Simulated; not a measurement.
## A series of single points on HfO$_{2}$

System: HfO$_{2}$ (I4/mmm, 3 atoms in the cell).
Method: DFT PBEsol, scalar-relativistic, plane waves, PAW, no spin polarisation.

The 9 runs differ only in the geometry, by a strain of the cell at fixed fractional positions. Against run 5, the strain is εxx = η. The structure derives from an entry of the Crystallography Open Database.

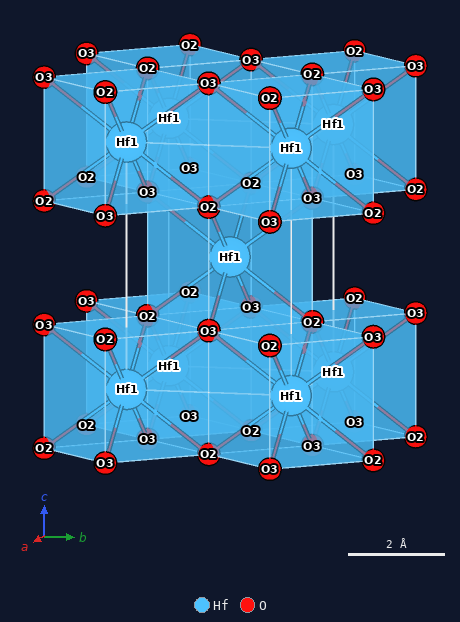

Figure 1. The structure of run 5 (polyhedral view of the cell 2 times as large as that of the calculation, set on its symmetry axes, seen slightly off an axis; polyhedra are completed across the faces of the cell; atoms are numbered from 1 in the order of the input).

**Input of run 5**
```yaml
crystal:
  lattice:
    - [0.0, 2.6225622533, 2.5216944743]
    - [2.5216944743, 0.0, 2.5216944743]
    - [2.5216944743, 2.6225622533, 0.0]
  atoms:
    - { symbol: Hf, position: [0.0, 0.0, 0.0] }
    - { symbol: O, position: [0.25, 0.25, 0.25] }
    - { symbol: O, position: [0.75, 0.75, 0.75] }
basis:
  ecutwfc: 520.0
kpoints:
  mp_grid: { grid: [8, 8, 8] }
hamiltonian:
  xc: pbesol
scf:
  occupations: { method: gaussian, width: 0.05 }
output:
  forces: true
  stress: true
  eigenvalues: true
```

Command:
```bash
dft run input.yaml --threads 1 --pin off --max-ram 2048MiB --backend cpu --events-out ev --progress --plain --runs-dir out
```

Lattice vectors (Å) and fractional positions of run 5:
```
   0.000000    2.622562    2.521694
   2.521694    0.000000    2.521694
   2.521694    2.622562    0.000000
Hf  0.000000  0.000000  0.000000
O   0.250000  0.250000  0.250000
O   0.750000  0.750000  0.750000
```

Run 4 differs from it as follows:
```diff
-    - [2.5216944743, 0.0, 2.5216944743]
-    - [2.5216944743, 2.6225622533, 0.0]
+    - [2.4964775296, 0.0, 2.5216944743]
+    - [2.4964775296, 2.6225622533, 0.0]
```

**Results, with one run withheld**

| run | strain parameter η (%) | free energy per atom, from the lowest run given (meV) | pressure (GPa) | gap on the mesh (eV) |
| --- | --- | --- | --- | --- |
| 1 | −4.0000 | 21.19 | 0.65 | 2.79 |
| 2 | −3.0000 | 9.76 | −2.11 | 2.93 |
| 3 | −2.0000 | 2.54 | −4.71 | 3.06 |
| 4 | −1.0000 | ? | ? | ? |
| 5 | 0.0000 | 0.00 | −9.49 | 3.28 |
| 6 | 1.0000 | 4.32 | −11.68 | 3.28 |
| 7 | 2.0000 | 12.16 | −13.74 | 3.26 |
| 8 | 3.0000 | 23.36 | −15.69 | 3.23 |
| 9 | 4.0000 | 37.78 | −17.53 | 3.17 |

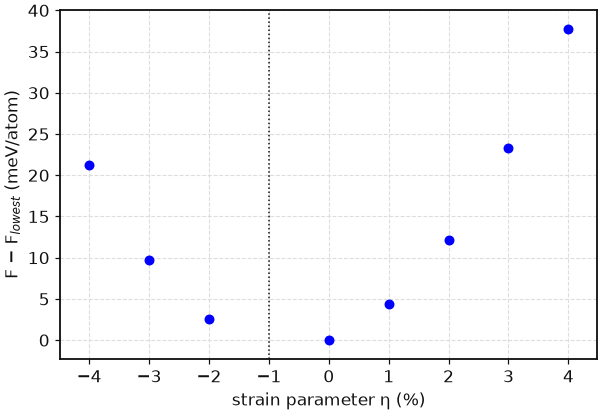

Figure 2. Free energy per atom of the runs given; the dotted line marks run 4.

What should run 4 give?

A cubic polynomial in the coordinate, fitted to the 8 runs given, misses them by at most 0.02 meV per atom. With x = η − 0.1250, it reads F = 0.32665 + 2.9753 x + 1.8329 x² − 0.027637 x³ (meV per atom). At run 4 it gives −0.66 meV per atom, and the run itself gives −0.65. The fit has its minimum at η = −0.6723 %. The gap on the mesh lies between 2.79 eV (run 1) and 3.28 eV (run 5); run 4 has 3.17 eV. These are gaps of this functional on this mesh, which can miss the band edges; they aren't the measured gap.

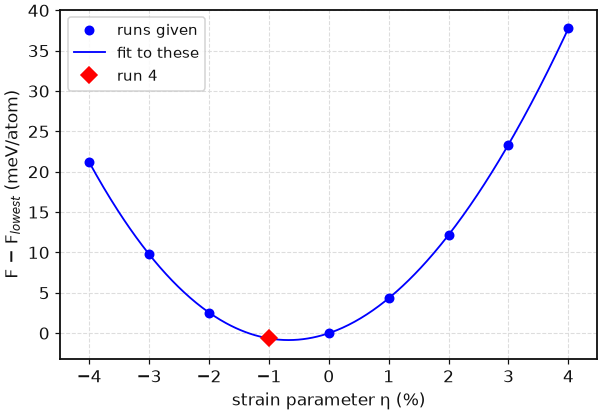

Figure 3. The fit and the withheld run.

**Output, shortened to warnings, some set-up lines, iterations and results (run 4)**
```
Basis set: ecut = 520 eV, 909 PW (Γ), exchange–correlation on 60×54×54 points (8 copies of the dense FFT grid, shifted against one another)
Symmetry: 8 space group operations
k-points: 95 of 512
Initial density: superposition of atomic densities (neutral atoms: chi_scale 0, normalization atom), corrected by the library's trained network
[...]
SCF iter   1: F=—  HF=-16725.021001 eV  |F-HF|=—  |Δ(HF+E_count)|=         —  Δρ=1.64e-2  dr2=7.22e-2  ethr=1.77e-3  ⟨swp⟩=4.3  Hψ=8002  notcnv=0
SCF iter   2: F=—  HF=-16725.010613 eV  |F-HF|=—  |Δ(HF+E_count)|=   1.04e-2  Δρ=1.04e-2  dr2=2.88e-2  ethr=1.90e-4  ⟨swp⟩=2.0  Hψ=4745  notcnv=0
SCF iter   3: F=—  HF=-16725.002894 eV  |F-HF|=—  |Δ(HF+E_count)|=   7.72e-3  Δρ=1.44e-3  dr2=2.74e-4  ethr=7.57e-5  ⟨swp⟩=2.0  Hψ=3943  notcnv=0
SCF iter   4: F=—  HF=-16725.002994 eV  |F-HF|=—  |Δ(HF+E_count)|=   1.00e-4  Δρ=6.06e-4  dr2=3.51e-5  ethr=7.21e-7  ⟨swp⟩=2.0  Hψ=3374  notcnv=0
SCF iter   5: F=—  HF=-16725.003027 eV  |F-HF|=—  |Δ(HF+E_count)|=   3.31e-5  Δρ=1.25e-4  dr2=1.61e-6  ethr=9.24e-8  ⟨swp⟩=2.0  Hψ=3743  notcnv=0
SCF iter   6: F=-16725.003029 eV  HF=-16725.003029 eV  |F-HF|=5.82e-9  |Δ(HF+E_count)|=   1.94e-6  Δρ=7.56e-6  dr2=9.44e-9  ethr=2.63e-10  ⟨swp⟩=3.4  Hψ=9333  notcnv=0
SCF 1 converged in 6 iterations: F = -16725.003029 eV  dr2 = 9.44e-9
SCF converged after 6 iterations
Free energy (F): -16725.003029 eV
Harris-Foulkes:  -16725.003029 eV  (|F-HF|=5.82e-9)
Internal energy: -16725.003029 eV  (E = F + TS)
E sigma→0 (E₀):  -16725.003029 eV
Fermi energy:    17.453694 eV
--- Per-component energies (eV) ---
  E_band       = 37.665274
  E_kinetic    = 768.657378
  E_local      = -5775.656349  (includes V_loc(G=0)·N_el)
  E_nonlocal   = -1140.553795
  E_hartree    = 2642.714376
  E_xc         = -442.839065
  E_vxc        = -452.357934  (∫ρ·V_xc dr)
  E_paw        = -7110.737766  (= ΣΔE_a)
  E_vpaw       = 1352.143059  (= ΣTr[D̂ρ^β])
  E_aug_tail   = 0.001561  (compensation charges beyond the density's cutoff)
  E_ewald      = -5667.911035
  E_core_change = 1.321667  (= ΣΔE_core)
  E_smearing   = -0.000000  (= −TS)
  E_closure    = 0.000000  (closes the sum)
  Σ components = -16725.003029   (vs F -16725.003029, Δ=0.00e0)
--- Forces (eV/Å), atoms counted from 1 ---
  atom   1  Hf     0.00000000     0.00000000     0.00000000
  atom   2  O     -0.00000000     0.00000000     0.00000000
  atom   3  O      0.00000000    -0.00000000    -0.00000000
  max |Σ_I F_I| component: 1.97e-31 eV/Å
--- Stress (GPa, compression-positive) ---
        1.787993      -0.000000      -0.000000
       -0.000000     -20.590719      -0.000000
       -0.000000      -0.000000      -2.711522
  P = ⅓ Tr σ = -7.1714 GPa (-71.714 kbar)
```

Notes: Spin–orbit coupling is left out, which matters for Hf.

Run times: 9 timed runs behind this (PBEsol single point; inputs of 3 atoms) took 1.3 to 2 s of wall time each (median 1.7 s), on one thread of AMD EPYC 9R45 (Zen 5). The hosts were shared with other jobs. The program was a development build.
